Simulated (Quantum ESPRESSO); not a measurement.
# PbSe: electron bands

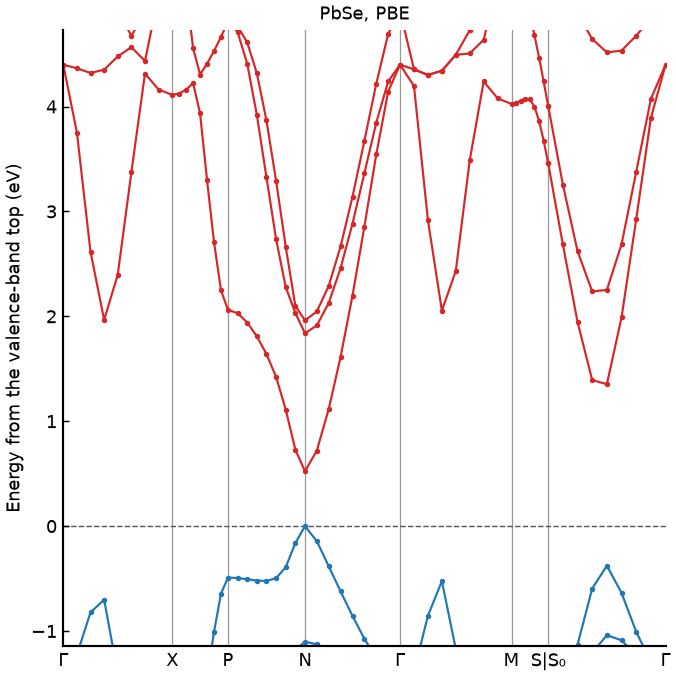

PbSe in the tetragonal space group I4/mmm, with a = 4.484 Å and c = 6.192 Å. The bands below were computed with PBE in Quantum ESPRESSO (a plane-wave cutoff of 612 eV and 8 × 8 × 8 k-points). Dots are the computed points. Zero is the top of the valence band.

Both band edges lie at N on this path. The smallest gap on the path, 0.52 eV, is a vertical one to within 0.01 eV. The run leaves out spin–orbit coupling, which for Pb splits and shifts bands noticeably. This is not the usual form of PbSe, which has the space group Fm3̄m.

Wall times in the study that this comes from, which may hold more runs than are used here (Quantum ESPRESSO's pw.x, PBE, PbSe, 2 atoms, cutoff 45 Ry), all on 4 MPI ranks of Arm Neoverse V2, shared host:

| run | k-mesh | wall time |
| --- | --- | --- |
| SCF | 8×8×8 | 15 s |
| bands at fixed density | – | 19 s |

Each time is that of one step. Some steps read the files of earlier runs, which need not all be listed here.

[This study's Quantum ESPRESSO runs used version 7.5.]
